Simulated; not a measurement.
Single-point calculation, with input and output: LaMg2Pd

LaMg2Pd (Cmcm, 8 atoms in the cell), computed with DFT PBE, scalar-relativistic, plane waves, PAW, no spin polarisation.

The structure derives from a Materials Project entry. Figures and captions count atoms from 1; the log counts them from 0 in places.

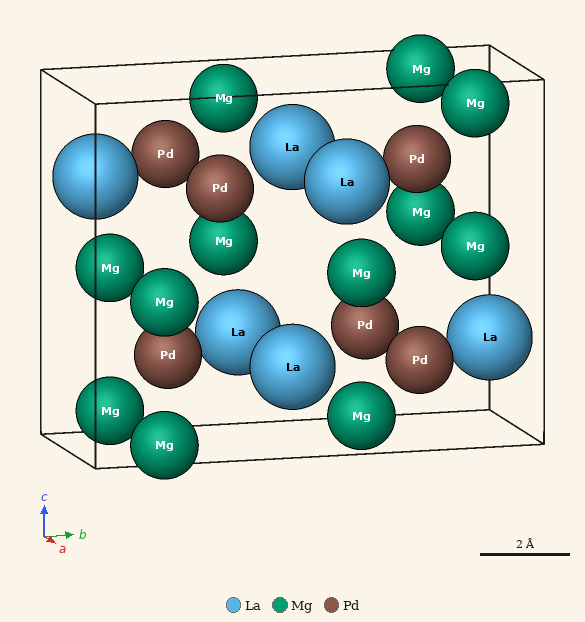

Figure 1. The structure (spheres-only view of the cell 2 times as large as that of the calculation, set on its symmetry axes, seen slightly off an axis). An atom can appear more than once, as a periodic image.

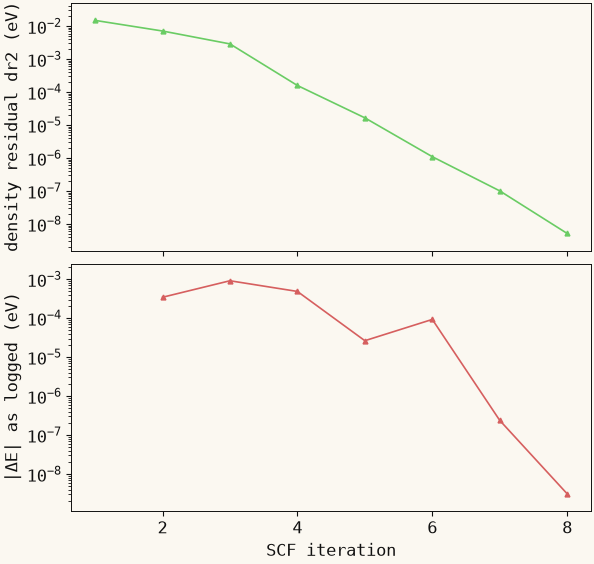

Figure 2. Convergence of the self-consistent field: density residual dr2 and size of the energy change against the SCF iteration. The residual falls at every step.

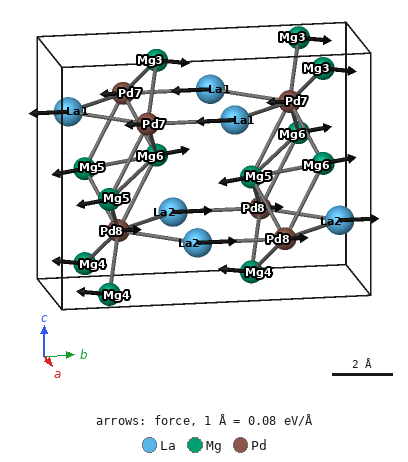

Figure 3. Forces on the atoms as black arrows (ball-and-stick view of the cell 2 times as large as that of the calculation, set on its symmetry axes, seen slightly off an axis; atoms are numbered from 1 in the order of the input). The largest act on La1, La2 (0.11 eV/Å); all 4 Mg atoms (0.09 eV/Å); Pd7, Pd8 (0.06 eV/Å). The geometry is not a stationary point of this energy.

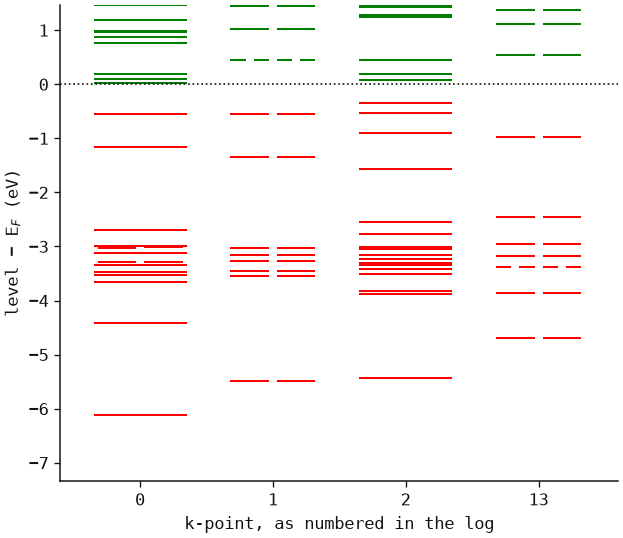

Figure 4. Kohn–Sham levels near the Fermi level (dotted) at the few k-points that the log prints; levels within 0.02 eV of each other stand side by side. The system is metallic on the full mesh.

The input and output of the run follow.

## Input file
```yaml
crystal:
  lattice:
    - [2.17873096, -5.2635277, 0.0]
    - [2.17873096, 5.2635277, 0.0]
    - [0.0, 0.0, 8.35497273]
  atoms:
    - { symbol: La, position: [0.43943853, 0.56056147, 0.75] }
    - { symbol: La, position: [0.56056147, 0.43943853, 0.25] }
    - { symbol: Mg, position: [0.15374736, 0.84625264, 0.94591863] }
    - { symbol: Mg, position: [0.84625264, 0.15374736, 0.05408137] }
    - { symbol: Mg, position: [0.84625264, 0.15374736, 0.44591863] }
    - { symbol: Mg, position: [0.15374736, 0.84625264, 0.55408137] }
    - { symbol: Pd, position: [0.72248712, 0.27751288, 0.75] }
    - { symbol: Pd, position: [0.27751288, 0.72248712, 0.25] }
basis:
  ecutwfc: 420
kpoints:
  mp_grid: { grid: [4, 4, 2] }
hamiltonian:
  xc: pbe
scf:
  occupations: { method: gaussian, width: 0.1 }
output:
  forces: true
  stress: true
  eigenvalues: true
```

Run as:
```bash
dft run input.yaml --threads 8 --pin off --max-ram 14336MiB --backend cpu --events-out ev --progress --plain --runs-dir out
```

## What the program printed
```
Engine: dft, aarch64-unknown-linux-gnu
Pseudopotentials: kind: paw
Pseudopotential: La, paw, valence charge 11, recommended cutoff 420 eV (normal), La.paw
Pseudopotential: Mg, paw, valence charge 10, recommended cutoff 420 eV (normal), Mg.paw
Pseudopotential: Pd, paw, valence charge 18, recommended cutoff 420 eV (normal), Pd.paw
Functional definition: PBE
  parameter kappa = 0.804
  parameter beta = 0.06672455060314922
  exchange = pbe_x(kappa = kappa, mu = beta*pi^2/3)
  correlation = pbe_c(beta = beta)
Crystal: 8 atoms, lattice volume = 191.626 Å³
Basis set: ecut = 420 eV, 3753 PW (Γ), exchange–correlation on 80×80×120 points (8 copies of the dense FFT grid, shifted against one another)
Bands: 59, of which v1, the nominal top of the filled ones, is band 49 counted from 1 (48 counted from 0)
Symmetry: 8 space group operations
Space group: Cmcm (ITA 63), of the structure as read, at distance tolerance 5.8e-5 Å
k-points: 14 of 32
Non-local potential: La, projectors of the file, l = 0: 3, l = 1: 2, l = 2: 2, l = 3: 3
Non-local potential: Mg, projectors of the file, l = 0: 3, l = 1: 2, l = 2: 1
Non-local potential: Pd, projectors of the file, l = 0: 2, l = 1: 2, l = 2: 2, l = 3: 1
PAW form: soft (Blöchl's): semilocal exchange-correlation on the pseudo side does not see the compensation charge
PAW one-centre angular grid: La, 590 points (default); XC on 64 Gauss nodes
PAW one-centre angular grid: Mg, 110 points (default); XC on 64 Gauss nodes
PAW one-centre angular grid: Pd, 590 points (default); XC on 64 Gauss nodes
Initial density: superposition of atomic densities (neutral atoms: chi_scale 0, normalization atom), corrected by the library's trained network
Initial wavefunctions: pseudopotential atomic-orbital guess
Functional: x = pbe(κ = 0.804, μ = 0.2195149727645171), c = pbe(β = 0.06672455060314922)
SCF iter   1: F=—  HF=-34145.449707 eV  |F-HF|=—  |Δ(HF+E_count)|=         —  Δρ=2.39e-3  dr2=1.50e-2  ethr=1.77e-3  ⟨swp⟩=8.6  Hψ=3353  notcnv=0
preconditioner: auto → Kerker (q_TF=auto, 2.440 Å⁻¹)  [metal: Δε(μ)=0.072 eV  Ē_g=7.624 eV  σ=0.100 eV  W_gap=0.38  n_scr=50 (ndim 8)  ℏωp=18.2 eV  f_vac=0.000  D(μ)=4.58/eV (n_scr^D=26)]
SCF iter   2: F=—  HF=-34145.450051 eV  |F-HF|=—  |Δ(HF+E_count)|=   3.44e-4  Δρ=1.46e-3  dr2=7.14e-3  ethr=1.53e-5  ⟨swp⟩=2.0  Hψ=1297  notcnv=0  defer=1
SCF iter   3: F=—  HF=-34145.449139 eV  |F-HF|=—  |Δ(HF+E_count)|=   9.12e-4  Δρ=1.10e-3  dr2=2.90e-3  ethr=7.29e-6  ⟨swp⟩=2.0  Hψ=1007  notcnv=0  defer=1
SCF iter   4: F=—  HF=-34145.448654 eV  |F-HF|=—  |Δ(HF+E_count)|=   4.85e-4  Δρ=2.76e-4  dr2=1.59e-4  ethr=2.96e-6  ⟨swp⟩=2.0  Hψ=977  notcnv=0  defer=1
SCF iter   5: F=—  HF=-34145.448627 eV  |F-HF|=—  |Δ(HF+E_count)|=   2.64e-5  Δρ=8.35e-5  dr2=1.66e-5  ethr=1.62e-7  ⟨swp⟩=2.0  Hψ=1032  notcnv=0  defer=1
SCF iter   6: F=—  HF=-34145.448720 eV  |F-HF|=—  |Δ(HF+E_count)|=   9.28e-5  Δρ=2.29e-5  dr2=1.10e-6  ethr=1.69e-8  ⟨swp⟩=2.0  Hψ=1113  notcnv=0  defer=1
SCF iter   7: F=—  HF=-34145.448720 eV  |F-HF|=—  |Δ(HF+E_count)|=   2.38e-7  Δρ=6.32e-6  dr2=1.01e-7  ethr=1.12e-9  ⟨swp⟩=2.1  Hψ=1282  notcnv=0  defer=1
SCF iter   8: F=-34145.448720 eV  HF=-34145.448720 eV  |F-HF|=2.95e-9  |Δ(HF+E_count)|=   3.10e-9  Δρ=1.33e-6  dr2=5.16e-9  ethr=1.02e-10  ⟨swp⟩=12.4  Hψ=4042  notcnv=0
SCF 1 converged in 8 iterations: F = -34145.448720 eV  dr2 = 5.16e-9
  greatest PAW one-centre occupation: 1.000 electrons in one spin orbital (limit 2), on the Mg atom at site 5 (counted from 0), in its partial waves of l = 0
SCF converged after 8 iterations
Free energy (F): -34145.448720 eV
Harris-Foulkes:  -34145.448720 eV  (|F-HF|=2.95e-9)
Internal energy: -34145.424138 eV  (E = F + TS)
E sigma→0 (E₀):  -34145.436429 eV
Entropy (-TS):   -0.024582 eV (-3.073 meV/atom)
Fermi energy:    10.137767 eV
--- Per-component energies (eV) ---
  E_band       = -1997.804025
  E_kinetic    = 1715.819349
  E_local      = -13040.169556  (includes V_loc(G=0)·N_el)
  E_nonlocal   = 1004.929750
  E_hartree    = 5044.105151
  E_xc         = -731.816198
  E_vxc        = -867.638473  (∫ρ·V_xc dr)
  E_paw        = -19502.834295  (= ΣΔE_a)
  E_vpaw       = -898.956633  (= ΣTr[D̂ρ^β])
  E_aug_tail   = 0.000410  (compensation charges beyond the density's cutoff)
  E_ewald      = -8635.458749
  E_smearing   = -0.024582  (= −TS)
  E_closure    = -0.000000  (closes the sum)
  Σ components = -34145.448720   (vs F -34145.448720, Δ=0.00e0)
--- Forces (eV/Å), atoms counted from 1 ---
  atom   1  La     0.00000000    -0.10858248     0.00000000
  atom   2  La    -0.00000000     0.10858248    -0.00000000
  atom   3  Mg    -0.00000000     0.09157429    -0.01273842
  atom   4  Mg     0.00000000    -0.09157429     0.01273842
  atom   5  Mg     0.00000000    -0.09157429    -0.01273842
  atom   6  Mg    -0.00000000     0.09157429     0.01273842
  atom   7  Pd    -0.00000000    -0.06448430    -0.00000000
  atom   8  Pd     0.00000000     0.06448430     0.00000000
  max |Σ_I F_I| component: 0.00e0 eV/Å
--- Stress (GPa, compression-positive) ---
        0.196350       0.000000      -0.000000
        0.000000       0.340201      -0.000000
       -0.000000      -0.000000      -0.348613
  P = ⅓ Tr σ = 0.0626 GPa (0.626 kbar)
--- Band table (eV; the first three rows and the last of 14) ---
  k-point 0: bands = ["-74.5395", "-74.5395", "-65.3865", "-65.3862", "-65.3849", "-65.3846", "-40.3055", "-40.3054", "-40.2668", "-40.2668", "-40.2404", "-40.2403", "-32.1548", "-32.1540", "-32.1497", "-32.1495", "-32.1449", "-32.1433", "-32.1400", "-32.1397", "-32.1316", "-32.1291", "-32.1254", "-32.1232", "-22.8409", "-22.8303", "-6.7089", "-6.6008", "-6.5999", "-6.5170", "-6.4464", "-6.4274", "4.0234", "5.7204", "6.4721", "6.6189", "6.6618", "6.7879", "6.8416", "6.8429", "7.0107", "7.1050", "7.1213", "7.1425", "7.4342", "8.9857", "9.5820", "10.1636", "10.2295", "10.3332", "10.8980", "11.0168", "11.0958", "11.1167", "11.3196", "11.5952", "11.6195", "11.6967", "11.7127"]
  k-point 1: bands = ["-74.5395", "-74.5395", "-65.3864", "-65.3864", "-65.3847", "-65.3847", "-40.3055", "-40.3055", "-40.2668", "-40.2668", "-40.2403", "-40.2403", "-32.1544", "-32.1544", "-32.1496", "-32.1496", "-32.1441", "-32.1441", "-32.1399", "-32.1399", "-32.1305", "-32.1305", "-32.1242", "-32.1242", "-22.8356", "-22.8356", "-6.6366", "-6.6366", "-6.5780", "-6.5780", "-6.4369", "-6.4369", "4.6473", "4.6473", "6.5910", "6.5910", "6.6812", "6.6812", "6.8776", "6.8776", "6.9810", "6.9810", "7.1153", "7.1153", "8.7884", "8.7884", "9.5878", "9.5878", "10.5800", "10.5800", "10.5933", "10.5933", "11.1550", "11.1550", "11.5854", "11.5854", "11.6319", "11.6319", "11.6602"]
  k-point 2: bands = ["-74.5395", "-74.5395", "-65.3863", "-65.3860", "-65.3852", "-65.3848", "-40.3055", "-40.3054", "-40.2671", "-40.2671", "-40.2404", "-40.2403", "-32.1546", "-32.1537", "-32.1507", "-32.1502", "-32.1441", "-32.1426", "-32.1410", "-32.1403", "-32.1309", "-32.1291", "-32.1249", "-32.1234", "-22.8348", "-22.8247", "-6.6915", "-6.6045", "-6.6003", "-6.5524", "-6.5278", "-6.5080", "4.7024", "6.2500", "6.3202", "6.6273", "6.7236", "6.7943", "6.8316", "6.8978", "6.9791", "7.0874", "7.1325", "7.3653", "7.5953", "8.5614", "9.2362", "9.6091", "9.7997", "10.2185", "10.3265", "10.5886", "11.3829", "11.4186", "11.5607", "11.6066", "11.7545", "11.7784", "11.7797"]
  k-point 13: bands = ["-74.5395", "-74.5395", "-65.3862", "-65.3862", "-65.3849", "-65.3849", "-40.3055", "-40.3055", "-40.2668", "-40.2668", "-40.2403", "-40.2403", "-32.1501", "-32.1501", "-32.1500", "-32.1500", "-32.1486", "-32.1486", "-32.1394", "-32.1394", "-32.1306", "-32.1306", "-32.1240", "-32.1240", "-22.8329", "-22.8329", "-6.6753", "-6.6753", "-6.5921", "-6.5921", "-6.4306", "-6.4306", "5.4484", "5.4484", "6.2693", "6.2693", "6.7599", "6.7599", "6.7602", "6.7602", "6.9569", "6.9569", "7.1892", "7.1892", "7.6753", "7.6753", "9.1555", "9.1555", "10.6829", "10.6829", "11.2538", "11.2538", "11.5144", "11.5144", "11.6851", "11.6851", "11.6887", "11.6887", "11.7840"]
```

## Results in brief

- outcome: converged
- space group (tolerance 0.01 Å): Cmcm (63)
- electrons treated: 98
- free energy: −34145.4487 eV
- Fermi energy: 10.138 eV
- gap on the k-point mesh: none (metallic)
- pressure: 0.06 GPa
- largest force (length of the vector): 0.109 eV/Å
- hardware: 8 threads of Arm Neoverse V2, 24 GiB of memory available, shared host
- wall time: 1.3 s (CPU time 8.8 s)
- peak memory: 0.84 GiB
